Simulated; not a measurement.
**Run report: MoS2, single-point calculation (part 1 of 2)**

The run: single-point calculation of MoS2 (R-3m, 3 atoms in the cell). Method and program: DFT r2SCAN+U, scalar-relativistic, plane waves, PAW, Ueff = 4 eV on Mo atom 1 d, spin-polarised.

The structure derives from an entry of the Crystallography Open Database. It belongs to a series of runs on one base structure; here: from atoms, default search. Figures and captions count atoms from 1; the log counts them from 0 in places.

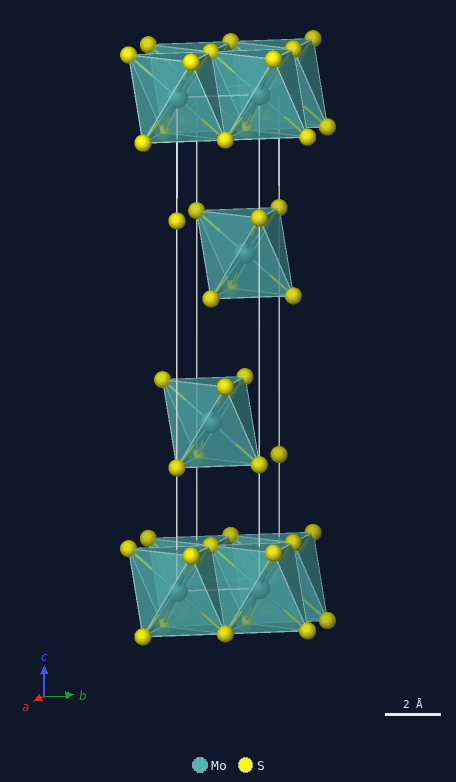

**Figure 1.** The structure (polyhedral view of the cell 3 times as large as that of the calculation, set on its symmetry axes, seen slightly off an axis; polyhedra are completed across the faces of the cell).

Key numbers

| quantity | value |
| --- | --- |
| outcome | converged |
| space group (tolerance 0.01 Å) | R-3m (166) |
| electrons treated | 26 |
| free energy | −6776.4342 eV |
| Fermi energy | 10.914 eV |
| gap on the k-point mesh | none (metallic) |
| net moment of the cell | 1.75 μB |
| integrated absolute moment | 2.04 μB |
| pressure | 19.25 GPa |
| largest force (length of the vector) | 1.234 eV/Å |
| hardware | 4 threads of Arm Neoverse V1, 24 GiB of memory available, shared host |
| wall time | 38 s (CPU time 2.5 min) |
| peak memory | 0.95 GiB |

Notes

Warnings of the run: the state was not tested for a lower one. The cell is under a pressure of 19.2 GPa at this level, so it is not at its equilibrium volume.

Input
```yaml
crystal:
  lattice:
    - [1.58550029, 0.91538902, 6.11499825]
    - [-1.58550029, 0.91538902, 6.11499825]
    - [0.0, -1.83077804, 6.11499825]
  atoms:
    - { symbol: Mo, position: [0.0, 0.0, 0.0], spin: 2.0 }
    - { symbol: S, position: [0.75, 0.75, 0.75] }
    - { symbol: S, position: [0.25, 0.25, 0.25] }
basis:
  ecutwfc: 500
  ecutrho_ratio: 4
kpoints:
  mp_grid: { grid: [7, 7, 7] }
hamiltonian:
  xc: r2scan
  hubbard: { sites: [{ site: 0, l: d, u_eff: 4.0 }] }
scf:
  occupations: { method: gaussian, width: 0.05 }
output:
  forces: true
  stress: true
  eigenvalues: true
  populations: true
  hubbard: { sites: [{ site: 0, l: d }] }
  write_density: true
  write_potential: true
  elf: true
  volumetric_format: npy
magnetization:
  spin_polarized: true
```

Launch command:
```bash
dft run input.yaml --threads 4 --pin off --max-ram 6144MiB --backend cpu --events-out ev --progress --plain --runs-dir out
```

The program's output
```
basis.fft_grid_basis auto: the FFT boxes are laid along the combinations [[1, -1, 0], [0, 1, 0], [0, -1, 1]] of the cell's own vectors, 3.171, 6.383 and 3.171 Å long. The dense box has 24×48×24 points. Along the cell's own vectors, as sized, it would have 48×48×48, 4.00 times as many. Of the 12 symmetry operations that the crystal satisfies within crystal.symmetry.tolerance (time reversal apart; of a slab, those that keep its plane) the dense box along the cell's own vectors carries 12, and the one as laid loses 8 of those. basis.fft_grid_basis: typed keeps the cell's own vectors: state it where this run's energies or levels are differenced outside the engine with another run's, or held beside a run that keeps those vectors. Those combinations have planes normal to reciprocal vector 3, as the cell's own vectors have. Each planar average written beside output.write_density, output.write_potential has a row for each plane of the box: 24. The volumetric files lie along those combinations, not along the cell's own vectors: a cube or XSF file states them, and fields.json those of NumPy files.
Mo: projections on atomic orbitals take those of the free atom [Ar 3d10] 4s2 4p6 4d5 5s1, of charge +0.00 (hamiltonian.pseudopotentials.projection_atoms); the dataset's partial waves leave at most 6.0e-6 of an orbital's norm unspanned inside its sphere
S: projections on atomic orbitals take those of the free atom [Ne] 3s2 3p4, of charge +0.00 (hamiltonian.pseudopotentials.projection_atoms); the dataset's partial waves leave at most 1.6e-7 of an orbital's norm unspanned inside its sphere
Engine: dft, aarch64-unknown-linux-gnu
Pseudopotentials: kind: paw
Pseudopotential: Mo, paw, valence charge 14, recommended cutoff 500 eV (meta_gga), Mo.paw
Pseudopotential: S, paw, valence charge 6, recommended cutoff 500 eV (meta_gga), S.paw
Functional definition: r2SCAN
  parameter k0 = 0.174
  parameter k1 = 0.065
  parameter a1 = 4.9479
  exchange = r2scan_x(k0 = k0, k1 = k1, a1 = a1)
  correlation = r2scan_c
Crystal: 3 atoms, lattice volume = 53.250 Å³
Basis set: ecut = 500 eV, 1355 PW (Γ), FFT grids on a1−a2, a2, −a2+a3, exchange–correlation on 96×192×96 points (64 copies of the dense FFT grid, shifted against one another)
Bands: 18, of which v1, the nominal top of the filled ones, is band 13 counted from 1 (12 counted from 0)
Symmetry: 12 space group operations
Space group: R-3m (ITA 166), of the structure as read, at distance tolerance 3.8e-5 Å
Magnetic group: BNS 166.97 (UNI 1327), of the structure as read, at distance tolerance 3.8e-5 Å
k-points: 44 of 343
Non-local potential: Mo, projectors of the file, l = 0: 3, l = 1: 2, l = 2: 2, l = 3: 1
Non-local potential: S, projectors of the file, l = 0: 2, l = 1: 2, l = 2: 2
PAW form: soft (Blöchl's): semilocal exchange-correlation on the pseudo side does not see the compensation charge
PAW frozen core: Mo, regenerated for the run's functional (the file was generated under x = pbe(κ = 0.804, μ = 0.2195149727645171), c = pbe(β = 0.06672455060314922))
PAW frozen core: S, regenerated for the run's functional (the file was generated under x = pbe(κ = 0.804, μ = 0.2195149727645171), c = pbe(β = 0.06672455060314922))
PAW one-centre angular grid: Mo, 590 points (default); XC on 160 Gauss nodes
PAW one-centre angular grid: S, 302 points (default); XC on 160 Gauss nodes
Initial density: superposition of atomic densities (chi_scale 0.1, normalization cell)
Starting moments: Σ|m| = 2 μB on 1 of 3 sites
Initial wavefunctions: pseudopotential atomic-orbital guess
Functional: x = r2scan, c = r2scan; τ floored in thin density (d = 2e-4 eV/Å³)
```
